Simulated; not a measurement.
**Run report: Te3As2, geometry relaxation (part 1 of 2)**

System: Te3As2 (10 atoms in the cell).
Method: DFT PBE, scalar-relativistic, plane waves, PAW, no spin polarisation.

The structure derives from an entry of the Crystallography Open Database. Figures and captions count atoms from 1; the log counts them from 0 in places.

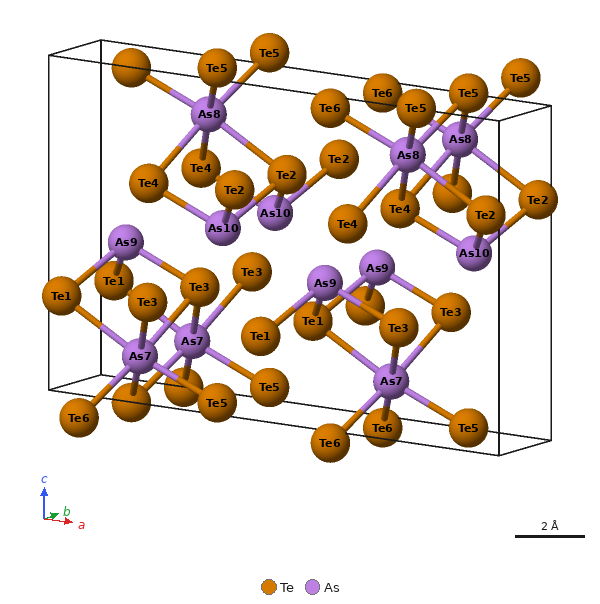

**Figure 1.** The structure as given in the input (ball-and-stick view of the cell 2 times as large as that of the calculation, set on its symmetry axes, seen slightly off an axis; bonded neighbours outside the cell are drawn too; atoms are numbered from 1 in the order of the input). An atom can appear more than once, as a periodic image.

## Input
```yaml
crystal:
  lattice:
    - [7.17865, -2.00995, 0.0]
    - [7.17865, 2.00995, 0.0]
    - [-0.8811692412, 0.0, 9.859702925]
  atoms:
    - { symbol: Te, position: [0.0289, 0.0289, 0.2868] }
    - { symbol: Te, position: [0.9711, 0.9711, 0.7132] }
    - { symbol: Te, position: [0.7777, 0.7777, 0.339] }
    - { symbol: Te, position: [0.2223, 0.2223, 0.661] }
    - { symbol: Te, position: [0.3744, 0.3744, 0.0355] }
    - { symbol: Te, position: [0.6256, 0.6256, 0.9645] }
    - { symbol: As, position: [0.2026, 0.2026, 0.1408] }
    - { symbol: As, position: [0.7974, 0.7974, 0.8592] }
    - { symbol: As, position: [0.6133, 0.6133, 0.4406] }
    - { symbol: As, position: [0.3867, 0.3867, 0.5594] }
basis:
  ecutwfc: 420
kpoints:
  mp_grid: { grid: [10, 10, 4] }
hamiltonian:
  xc: pbe
scf:
  occupations: { method: gaussian, width: 0.02 }
output:
  forces: true
  stress: true
  eigenvalues: true
  write_density: true
  write_potential: true
  elf: true
  volumetric_format: npy
relax:
  adjacent_minimum: "off"
  f_tol: 0.01
  max_steps: 80
  cell: { stress_tol: 0.05 }
```

Hardware: 4 threads of Intel Xeon (Granite Rapids), 32 GiB of memory available, shared host.

Run as:
```bash
dft run input.yaml --threads 4 --pin off --max-ram 9216MiB --backend cpu --events-out ev --progress --plain --runs-dir out
```

## The program's output
```
Engine: dft, x86_64-unknown-linux-gnu
Pseudopotentials: kind: paw
Pseudopotential: Te, paw, valence charge 16, recommended cutoff 420 eV (normal), Te.paw
Pseudopotential: As, paw, valence charge 15, recommended cutoff 420 eV (normal), As.paw
Functional definition: PBE
  parameter kappa = 0.804
  parameter beta = 0.06672455060314922
  exchange = pbe_x(kappa = kappa, mu = beta*pi^2/3)
  correlation = pbe_c(beta = beta)
Crystal: 10 atoms, lattice volume = 284.526 Å³
Basis set: ecut = 420 eV, 5571 PW (Γ), exchange–correlation on 100×100×144 points (8 copies of the dense FFT grid, shifted against one another)
Bands: 94, of which v1, the nominal top of the filled ones, is band 78 counted from 1 (77 counted from 0)
Symmetry: 4 space group operations
Space group: C2/m (ITA 12), of the structure as read, at distance tolerance 6.6e-5 Å
k-points: 117 of 400
Non-local potential: Te, projectors of the file, l = 0: 2, l = 1: 2, l = 2: 2, l = 3: 2
Non-local potential: As, projectors of the file, l = 0: 2, l = 1: 2, l = 2: 3, l = 3: 1
PAW form: soft (Blöchl's): semilocal exchange-correlation on the pseudo side does not see the compensation charge
PAW one-centre angular grid: Te, 590 points (default); XC on 64 Gauss nodes
PAW one-centre angular grid: As, 590 points (default); XC on 64 Gauss nodes
Initial density: superposition of atomic densities (neutral atoms: chi_scale 0, normalization atom), corrected by the library's trained network
Initial wavefunctions: pseudopotential atomic-orbital guess
Functional: x = pbe(κ = 0.804, μ = 0.2195149727645171), c = pbe(β = 0.06672455060314922)
SCF iter   1: F=—  HF=-61304.338107 eV  |F-HF|=—  |Δ(HF+E_count)|=         —  Δρ=1.77e-3  dr2=2.17e-2  ethr=1.77e-3  ⟨swp⟩=6.2  Hψ=41623  notcnv=0  defer=211
preconditioner: auto → Resta (q_TF=auto, 2.468 Å⁻¹)  ε∞=4.5  [insulator: Δε(μ)=0.445 eV  Ē_g=8.770 eV  σ=0.020 eV  W_gap=1.00  n_scr=66 (ndim 8)  ℏωp=16.5 eV  f_vac=0.017  D(μ)=0.00/eV (n_scr^D=0)  ε∞_Penn≈4.5]
SCF iter   2: F=—  HF=-61304.332693 eV  |F-HF|=—  |Δ(HF+E_count)|=   5.41e-3  Δρ=9.19e-4  dr2=3.08e-3  ethr=1.39e-5  ⟨swp⟩=2.2  Hψ=17043  notcnv=0  defer=1179
SCF iter   3: F=—  HF=-61304.333271 eV  |F-HF|=—  |Δ(HF+E_count)|=   5.78e-4  Δρ=4.67e-4  dr2=7.80e-4  ethr=1.97e-6  ⟨swp⟩=2.0  Hψ=11986  notcnv=0  defer=1179
SCF iter   4: F=—  HF=-61304.333569 eV  |F-HF|=—  |Δ(HF+E_count)|=   2.98e-4  Δρ=1.30e-4  dr2=9.59e-5  ethr=5.00e-7  ⟨swp⟩=2.0  Hψ=13057  notcnv=0  defer=1179
SCF iter   5: F=—  HF=-61304.333664 eV  |F-HF|=—  |Δ(HF+E_count)|=   9.52e-5  Δρ=4.48e-5  dr2=9.41e-6  ethr=6.15e-8  ⟨swp⟩=2.0  Hψ=12819  notcnv=0  defer=1179
SCF iter   6: F=—  HF=-61304.333669 eV  |F-HF|=—  |Δ(HF+E_count)|=   5.10e-6  Δρ=1.58e-5  dr2=9.94e-7  ethr=6.03e-9  ⟨swp⟩=2.0  Hψ=12580  notcnv=0  defer=1179
SCF iter   7: F=—  HF=-61304.333670 eV  |F-HF|=—  |Δ(HF+E_count)|=   9.08e-7  Δρ=4.47e-6  dr2=1.13e-7  ethr=6.37e-10  ⟨swp⟩=2.0  Hψ=13084  notcnv=0  defer=1179
SCF iter   8: F=-61304.333670 eV  HF=-61304.333670 eV  |F-HF|=2.83e-9  |Δ(HF+E_count)|=   6.16e-8  Δρ=1.43e-6  dr2=1.36e-8  ethr=6.41e-11  ⟨swp⟩=15.3  Hψ=81110  notcnv=0
SCF 1 converged in 8 iterations: F = -61304.333670 eV  dr2 = 1.36e-8
  greatest PAW one-centre occupation: 0.999 electrons in one spin orbital (limit 2), on the As atom at site 7 (counted from 0), in its partial waves of l = 2
relax step   1: F+E_penalty+E_count = -61304.33367026 eV  Δ(F+E_penalty+E_count) = +0.000e0 eV  max|allowed force component| = 2.244e-1 eV/Å  Δτ_max = 0.0000 Å  P = +2.045 GPa  Ω = 284.526 Å³  (8 SCF iters, dr2 threshold 1.00e-7 eV, accepted)
Crystal: 10 atoms, lattice volume = 316.847 Å³
Basis set: ecut = 420 eV, 6163 PW (Γ), exchange–correlation on 100×100×144 points (8 copies of the dense FFT grid, shifted against one another)
Initial density: handed on by an earlier stage of this run
Initial wavefunctions: those handed on with the density
iter 1 solved again at ethr=5.36e-5 eV; its pass at ethr=3.10e-3 eV (dr2=8.36e-2 eV) is discarded
SCF iter   1: F=—  HF=-61304.387738 eV  |F-HF|=—  |Δ(HF+E_count)|=         —  Δρ=5.09e-3  dr2=8.43e-2  ethr=5.36e-5  ⟨swp⟩=3.1  Hψ=58667  notcnv=0
preconditioner: auto → Resta (q_TF=auto, 2.424 Å⁻¹)  ε∞=4.4  [insulator: Δε(μ)=0.422 eV  Ē_g=8.502 eV  σ=0.020 eV  W_gap=1.00  n_scr=76 (ndim 8)  ℏωp=15.6 eV  f_vac=0.051  D(μ)=0.00/eV (n_scr^D=0)  ε∞_Penn≈4.4]
SCF iter   2: F=—  HF=-61304.381346 eV  |F-HF|=—  |Δ(HF+E_count)|=   6.39e-3  Δρ=2.88e-3  dr2=1.82e-2  ethr=5.36e-5  ⟨swp⟩=3.2  Hψ=14628  notcnv=0  defer=1
SCF iter   3: F=—  HF=-61304.382270 eV  |F-HF|=—  |Δ(HF+E_count)|=   9.24e-4  Δρ=1.25e-3  dr2=4.53e-3  ethr=1.17e-5  ⟨swp⟩=2.7  Hψ=18320  notcnv=0  defer=6
SCF iter   4: F=—  HF=-61304.383035 eV  |F-HF|=—  |Δ(HF+E_count)|=   7.65e-4  Δρ=2.08e-4  dr2=2.95e-4  ethr=2.90e-6  ⟨swp⟩=2.0  Hψ=16645  notcnv=0  defer=7
SCF iter   5: F=—  HF=-61304.383127 eV  |F-HF|=—  |Δ(HF+E_count)|=   9.22e-5  Δρ=8.70e-5  dr2=3.91e-5  ethr=1.89e-7  ⟨swp⟩=2.0  Hψ=20099  notcnv=0  defer=7
SCF iter   6: F=—  HF=-61304.383159 eV  |F-HF|=—  |Δ(HF+E_count)|=   3.18e-5  Δρ=3.51e-5  dr2=8.83e-6  ethr=2.51e-8  ⟨swp⟩=2.0  Hψ=16596  notcnv=0  defer=7
SCF iter   7: F=-61304.383163 eV  HF=-61304.383162 eV  |F-HF|=7.54e-7  |Δ(HF+E_count)|=   3.00e-6  Δρ=1.17e-5  dr2=7.05e-7  ethr=6.41e-10  ⟨swp⟩=10.1  Hψ=90686  notcnv=0
SCF 2 converged in 7 iterations: F = -61304.383163 eV  dr2 = 7.05e-7
relax step   2: F+E_penalty+E_count = -61304.38316273 eV  Δ(F+E_penalty+E_count) = -4.949e-2 eV  max|allowed force component| = 1.806e-1 eV/Å  Δτ_max = 0.1951 Å  P = -0.942 GPa  Ω = 316.847 Å³  energy of the carried Pulay correction = -4.661e-3 eV  (7 SCF iters, dr2 threshold 1.00e-6 eV, accepted)
Crystal: 10 atoms, lattice volume = 307.501 Å³
Basis set: ecut = 420 eV, 5985 PW (Γ), exchange–correlation on 100×100×144 points (8 copies of the dense FFT grid, shifted against one another)
iter 1 solved again at ethr=6.01e-6 eV; its pass at ethr=3.10e-3 eV (dr2=9.38e-3 eV) is discarded
SCF iter   1: F=—  HF=-61304.445357 eV  |F-HF|=—  |Δ(HF+E_count)|=         —  Δρ=1.51e-3  dr2=9.71e-3  ethr=6.01e-6  ⟨swp⟩=3.8  Hψ=52957  notcnv=0
preconditioner: auto → Resta (q_TF=auto, 2.437 Å⁻¹)  ε∞=4.4  [insulator: Δε(μ)=0.469 eV  Ē_g=8.571 eV  σ=0.020 eV  W_gap=1.00  n_scr=76 (ndim 8)  ℏωp=15.8 eV  f_vac=0.035  D(μ)=0.00/eV (n_scr^D=0)  ε∞_Penn≈4.4]
SCF iter   2: F=—  HF=-61304.444046 eV  |F-HF|=—  |Δ(HF+E_count)|=   1.31e-3  Δρ=8.56e-4  dr2=1.98e-3  ethr=6.01e-6  ⟨swp⟩=2.1  Hψ=13415  notcnv=0
SCF iter   3: F=—  HF=-61304.443893 eV  |F-HF|=—  |Δ(HF+E_count)|=   1.53e-4  Δρ=4.08e-4  dr2=4.30e-4  ethr=1.27e-6  ⟨swp⟩=2.2  Hψ=14047  notcnv=0
SCF iter   4: F=—  HF=-61304.443921 eV  |F-HF|=—  |Δ(HF+E_count)|=   2.74e-5  Δρ=6.41e-5  dr2=1.85e-5  ethr=2.75e-7  ⟨swp⟩=2.0  Hψ=14088  notcnv=0
SCF iter   5: F=—  HF=-61304.443926 eV  |F-HF|=—  |Δ(HF+E_count)|=   5.25e-6  Δρ=2.49e-5  dr2=3.14e-6  ethr=1.19e-8  ⟨swp⟩=2.1  Hψ=19236  notcnv=0
SCF iter   6: F=-61304.443926 eV  HF=-61304.443927 eV  |F-HF|=2.94e-7  |Δ(HF+E_count)|=   8.77e-7  Δρ=9.45e-6  dr2=6.04e-7  ethr=6.41e-10  ⟨swp⟩=12.6  Hψ=97377  notcnv=0
SCF 3 converged in 6 iterations: F = -61304.443926 eV  dr2 = 6.04e-7
relax step   3: F+E_penalty+E_count = -61304.44392634 eV  Δ(F+E_penalty+E_count) = -6.076e-2 eV  max|allowed force component| = 6.343e-2 eV/Å  Δτ_max = 0.0465 Å  P = -0.188 GPa  Ω = 307.501 Å³  energy of the carried Pulay correction = -3.365e-3 eV  (6 SCF iters, dr2 threshold 1.00e-6 eV, accepted)
Crystal: 10 atoms, lattice volume = 306.550 Å³
Basis set: ecut = 420 eV, 5971 PW (Γ), exchange–correlation on 100×100×144 points (8 copies of the dense FFT grid, shifted against one another)
iter 1 solved again at ethr=3.61e-7 eV; its pass at ethr=3.10e-3 eV (dr2=5.63e-4 eV) is discarded
SCF iter   1: F=—  HF=-61304.446312 eV  |F-HF|=—  |Δ(HF+E_count)|=         —  Δρ=4.64e-4  dr2=5.57e-4  ethr=3.61e-7  ⟨swp⟩=3.2  Hψ=48669  notcnv=0
preconditioner: auto → Resta (q_TF=auto, 2.438 Å⁻¹)  ε∞=4.4  [insulator: Δε(μ)=0.476 eV  Ē_g=8.589 eV  σ=0.020 eV  W_gap=1.00  n_scr=76 (ndim 8)  ℏωp=15.9 eV  f_vac=0.037  D(μ)=0.00/eV (n_scr^D=0)  ε∞_Penn≈4.4]
SCF iter   2: F=—  HF=-61304.446261 eV  |F-HF|=—  |Δ(HF+E_count)|=   5.09e-5  Δρ=2.58e-4  dr2=1.37e-4  ethr=3.57e-7  ⟨swp⟩=1.7  Hψ=11149  notcnv=0
SCF iter   3: F=—  HF=-61304.446278 eV  |F-HF|=—  |Δ(HF+E_count)|=   1.69e-5  Δρ=9.15e-5  dr2=3.70e-5  ethr=8.79e-8  ⟨swp⟩=2.0  Hψ=16267  notcnv=0
SCF iter   4: F=—  HF=-61304.446277 eV  |F-HF|=—  |Δ(HF+E_count)|=   1.54e-6  Δρ=1.63e-5  dr2=1.62e-6  ethr=2.37e-8  ⟨swp⟩=2.0  Hψ=16518  notcnv=0
SCF iter   5: F=-61304.446277 eV  HF=-61304.446277 eV  |F-HF|=2.76e-8  |Δ(HF+E_count)|=   2.31e-7  Δρ=6.49e-6  dr2=1.84e-7  ethr=1.61e-10  ⟨swp⟩=11.8  Hψ=87459  notcnv=0
SCF 4 converged in 5 iterations: F = -61304.446277 eV  dr2 = 1.84e-7
relax step   4: F+E_penalty+E_count = -61304.44627696 eV  Δ(F+E_penalty+E_count) = -2.351e-3 eV  max|allowed force component| = 2.743e-2 eV/Å  Δτ_max = 0.0147 Å  P = +0.009 GPa  Ω = 306.550 Å³  energy of the carried Pulay correction = -3.231e-3 eV  (5 SCF iters, dr2 threshold 2.51e-7 eV, accepted)
Crystal: 10 atoms, lattice volume = 307.088 Å³
iter 1 solved again at ethr=1.91e-7 eV; its pass at ethr=3.10e-3 eV (dr2=2.99e-4 eV) is discarded
SCF iter   1: F=—  HF=-61304.446889 eV  |F-HF|=—  |Δ(HF+E_count)|=         —  Δρ=4.09e-4  dr2=3.09e-4  ethr=1.91e-7  ⟨swp⟩=3.0  Hψ=48419  notcnv=0
preconditioner: auto → Resta (q_TF=auto, 2.437 Å⁻¹)  ε∞=4.4  [insulator: Δε(μ)=0.476 eV  Ē_g=8.591 eV  σ=0.020 eV  W_gap=1.00  n_scr=76 (ndim 8)  ℏωp=15.9 eV  f_vac=0.039  D(μ)=0.00/eV (n_scr^D=0)  ε∞_Penn≈4.4]
SCF iter   2: F=—  HF=-61304.446881 eV  |F-HF|=—  |Δ(HF+E_count)|=   8.06e-6  Δρ=2.29e-4  dr2=9.24e-5  ethr=1.91e-7  ⟨swp⟩=1.0  Hψ=10998  notcnv=0
SCF iter   3: F=—  HF=-61304.446828 eV  |F-HF|=—  |Δ(HF+E_count)|=   5.27e-5  Δρ=4.28e-5  dr2=2.53e-5  ethr=5.92e-8  ⟨swp⟩=2.0  Hψ=13618  notcnv=0
SCF iter   4: F=—  HF=-61304.446909 eV  |F-HF|=—  |Δ(HF+E_count)|=   8.13e-5  Δρ=1.31e-5  dr2=9.38e-7  ethr=1.62e-8  ⟨swp⟩=2.0  Hψ=16541  notcnv=0
SCF iter   5: F=—  HF=-61304.446909 eV  |F-HF|=—  |Δ(HF+E_count)|=   1.47e-7  Δρ=4.65e-6  dr2=9.32e-8  ethr=6.01e-10  ⟨swp⟩=2.0  Hψ=16560  notcnv=0
SCF iter   6: F=-61304.446909 eV  HF=-61304.446909 eV  |F-HF|=9.90e-10  |Δ(HF+E_count)|=   4.88e-8  Δρ=1.55e-6  dr2=1.42e-8  ethr=3.01e-11  ⟨swp⟩=9.2  Hψ=68533  notcnv=0
SCF 5 converged in 6 iterations: F = -61304.446909 eV  dr2 = 1.42e-8
relax step   5: F+E_penalty+E_count = -61304.44690949 eV  Δ(F+E_penalty+E_count) = -6.325e-4 eV  max|allowed force component| = 1.775e-2 eV/Å  Δτ_max = 0.0128 Å  P = +0.036 GPa  Ω = 307.088 Å³  energy of the carried Pulay correction = -3.307e-3 eV  (6 SCF iters, dr2 threshold 4.70e-8 eV, accepted)
Crystal: 10 atoms, lattice volume = 308.166 Å³
iter 1 solved again at ethr=3.10e-7 eV; its pass at ethr=3.10e-3 eV (dr2=4.84e-4 eV) is discarded
SCF iter   1: F=—  HF=-61304.447195 eV  |F-HF|=—  |Δ(HF+E_count)|=         —  Δρ=5.20e-4  dr2=5.05e-4  ethr=3.10e-7  ⟨swp⟩=3.1  Hψ=49051  notcnv=0
preconditioner: auto → Resta (q_TF=auto, 2.436 Å⁻¹)  ε∞=4.4  [insulator: Δε(μ)=0.474 eV  Ē_g=8.588 eV  σ=0.020 eV  W_gap=1.00  n_scr=76 (ndim 8)  ℏωp=15.8 eV  f_vac=0.042  D(μ)=0.00/eV (n_scr^D=0)  ε∞_Penn≈4.4]
SCF iter   2: F=—  HF=-61304.447177 eV  |F-HF|=—  |Δ(HF+E_count)|=   1.80e-5  Δρ=2.91e-4  dr2=1.51e-4  ethr=3.10e-7  ⟨swp⟩=1.0  Hψ=10998  notcnv=0
SCF iter   3: F=—  HF=-61304.447186 eV  |F-HF|=—  |Δ(HF+E_count)|=   9.11e-6  Δρ=4.51e-5  dr2=2.45e-5  ethr=9.69e-8  ⟨swp⟩=2.0  Hψ=13735  notcnv=0
SCF iter   4: F=—  HF=-61304.447141 eV  |F-HF|=—  |Δ(HF+E_count)|=   4.45e-5  Δρ=1.59e-5  dr2=1.72e-6  ethr=1.57e-8  ⟨swp⟩=2.0  Hψ=11801  notcnv=0
SCF iter   5: F=—  HF=-61304.447227 eV  |F-HF|=—  |Δ(HF+E_count)|=   8.53e-5  Δρ=6.03e-6  dr2=1.69e-7  ethr=1.10e-9  ⟨swp⟩=2.0  Hψ=16564  notcnv=0
SCF iter   6: F=—  HF=-61304.447227 eV  |F-HF|=—  |Δ(HF+E_count)|=   6.72e-8  Δρ=2.17e-6  dr2=2.76e-8  ethr=1.08e-10  ⟨swp⟩=2.0  Hψ=16612  notcnv=0
SCF iter   7: F=-61304.447227 eV  HF=-61304.447227 eV  |F-HF|=1.02e-9  |Δ(HF+E_count)|=   7.09e-9  Δρ=8.06e-7  dr2=3.11e-9  ethr=1.26e-11  ⟨swp⟩=8.3  Hψ=65327  notcnv=0
SCF 6 converged in 7 iterations: F = -61304.447227 eV  dr2 = 3.11e-9
relax step   6: F+E_penalty+E_count = -61304.44722667 eV  Δ(F+E_penalty+E_count) = -3.172e-4 eV  max|allowed force component| = 6.177e-3 eV/Å  Δτ_max = 0.0152 Å  P = +0.012 GPa  Ω = 308.166 Å³  energy of the carried Pulay correction = -3.459e-3 eV  (7 SCF iters, dr2 threshold 1.97e-8 eV, accepted)
Basis set: ecut = 420 eV, 5985 PW (Γ), exchange–correlation on 108×108×144 points (8 copies of the dense FFT grid, shifted against one another)
Initial wavefunctions: pseudopotential atomic-orbital guess (no wavefunctions were taken with the density)
iter 1 solved again at ethr=2.04e-7 eV; its pass at ethr=3.10e-3 eV (dr2=3.18e-4 eV) is discarded
SCF iter   1: F=—  HF=-61304.445389 eV  |F-HF|=—  |Δ(HF+E_count)|=         —  Δρ=3.15e-4  dr2=9.03e-6  ethr=2.04e-7  ⟨swp⟩=4.0  Hψ=70303  notcnv=0
SCF iter   2: F=—  HF=-61304.449343 eV  |F-HF|=—  |Δ(HF+E_count)|=   3.95e-3  Δρ=1.59e-4  dr2=2.33e-6  ethr=5.79e-9  ⟨swp⟩=2.0  Hψ=19900  notcnv=0
SCF iter   3: F=—  HF=-61304.450649 eV  |F-HF|=—  |Δ(HF+E_count)|=   1.31e-3  Δρ=2.85e-5  dr2=1.19e-7  ethr=1.49e-9  ⟨swp⟩=2.0  Hψ=14304  notcnv=0
SCF iter   4: F=—  HF=-61304.450691 eV  |F-HF|=—  |Δ(HF+E_count)|=   4.16e-5  Δρ=2.48e-6  dr2=1.54e-8  ethr=7.64e-11  ⟨swp⟩=2.0  Hψ=16614  notcnv=0
SCF iter   5: F=—  HF=-61304.450691 eV  |F-HF|=—  |Δ(HF+E_count)|=   7.23e-8  Δρ=9.09e-7  dr2=3.35e-9  ethr=9.89e-12  ⟨swp⟩=2.0  Hψ=16600  notcnv=0
SCF iter   6: F=—  HF=-61304.450691 eV  |F-HF|=—  |Δ(HF+E_count)|=   1.06e-8  Δρ=3.94e-7  dr2=9.56e-10  ethr=2.14e-12  ⟨swp⟩=2.0  Hψ=13050  notcnv=0
SCF iter   7: F=—  HF=-61304.450691 eV  |F-HF|=—  |Δ(HF+E_count)|=   3.76e-9  Δρ=1.44e-7  dr2=2.37e-10  ethr=1.00e-12  ⟨swp⟩=2.0  Hψ=12976  notcnv=0
SCF iter   8: F=-61304.450691 eV  HF=-61304.450691 eV  |F-HF|=0.00e0  |Δ(HF+E_count)|=  1.53e-10  Δρ=5.59e-8  dr2=2.49e-11  ethr=1.00e-12  ⟨swp⟩=6.9  Hψ=45310  notcnv=0
SCF 7 converged in 8 iterations: F = -61304.450691 eV  dr2 = 2.49e-11
relax step   7: F+E_penalty+E_count = -61304.45069115 eV  Δ(F+E_penalty+E_count) = -3.464e-3 eV  max|allowed force component| = 5.997e-3 eV/Å  Δτ_max = 0.0000 Å  P = +0.012 GPa  Ω = 308.166 Å³  stress off target by 1.89e-2 GPa  SCF on the basis re-selected at this cell (its energy is not comparable with the rows above)  (8 SCF iters)
```

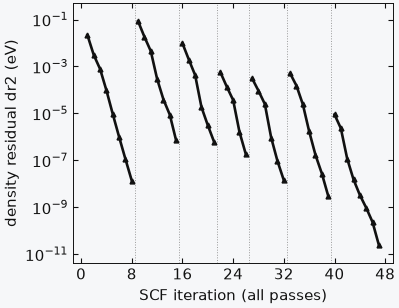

**Figure 2.** Convergence of the self-consistent field: density residual dr2 against the SCF iteration. The dotted lines part the SCF passes of the relaxation: geometry steps, rejected trials and re-solves on a re-selected basis. The 7 passes take 5 to 8 iterations each, 47 in all.

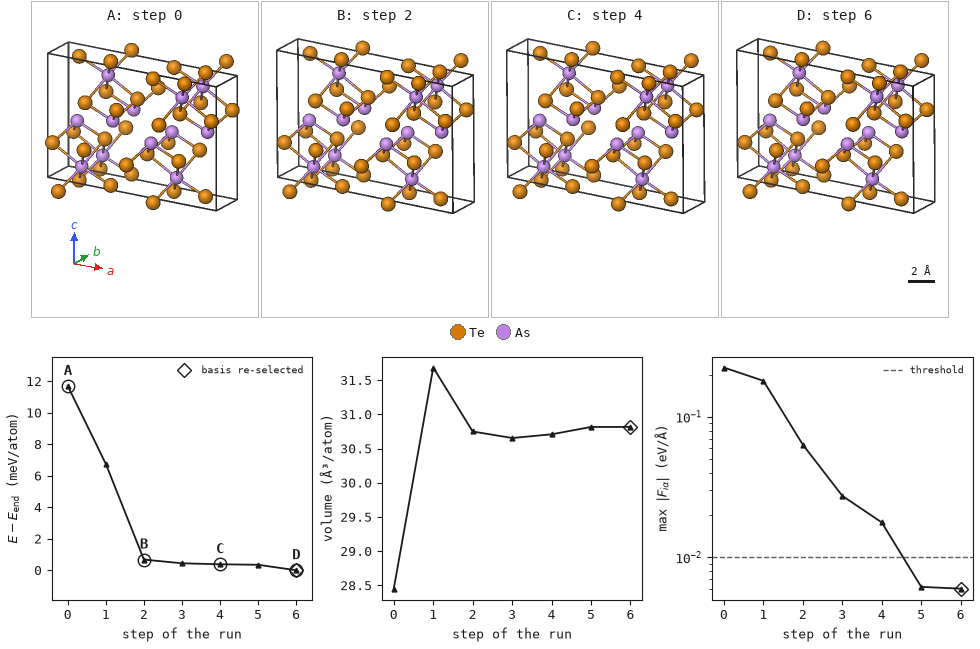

**Figure 3.** Frames of the relaxation (ball-and-stick view of the cell 2 times as large as that of the calculation, set on its symmetry axes, with bonded neighbours outside it, seen slightly off an axis) above the curves, on which the letters mark them (the first geometry is step 0 here and step 1 in the log).
